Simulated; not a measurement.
# Energy cuts through the bands of trilayer HfSeS

Three sheets of HfSeS, cut from the crystal (space group P3m1), with relaxed atoms (a = 3.702 Å in the plane). On the left, the states along lines of the zone; on the right, cuts at fixed wave vector, each scaled to its own maximum. Taken from a PBEsol calculation by the program (a plane-wave cutoff of 420 eV and 12 × 12 × 1 k-points). Zero is the highest filled state on the path.

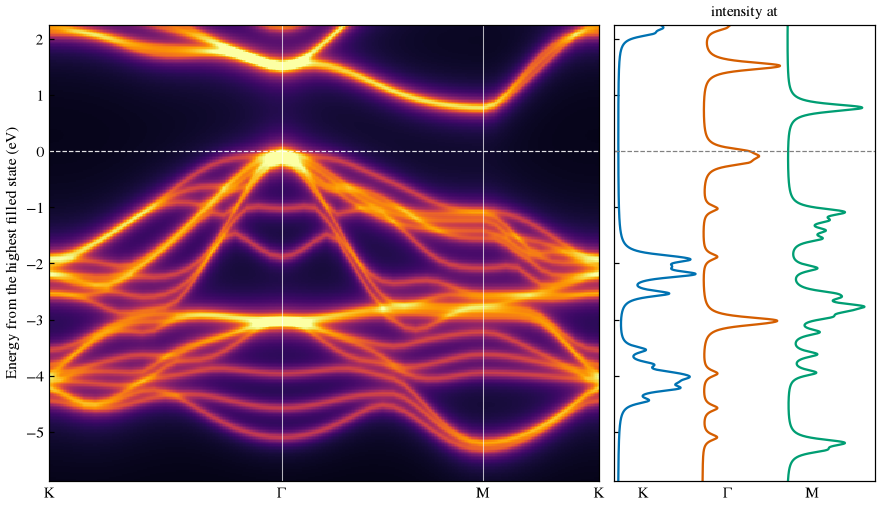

The highest filled state on the path lies at Γ, the lowest empty one at M: an indirect gap of 0.74 eV, with 1.48 eV for the smallest vertical step, at Γ. The curve at K has its uppermost filled peaks at −1.93 and −2.06 eV.

For this picture levels are drawn 140 meV wide (full width at half height), and joined by number between the computed points, so a crossing can look like a narrow gap; bright means much weight. No photoemission matrix elements are included. Photoemission itself sees only the part below zero. Whether HfSeS takes this crystal structure at room conditions isn't tested here. Gaps from this functional are too small as a rule. Spin–orbit coupling is left out; a second run with it takes the gap on the mesh from 0.74 to 0.61 eV.

Measured cost: 69 s on 4 threads of Arm Neoverse V2, shared host (SCF, states at listed k-points and DOS, PBEsol, HfSeS, 9 atoms, k-mesh 12×12×1, cutoff 420 eV).
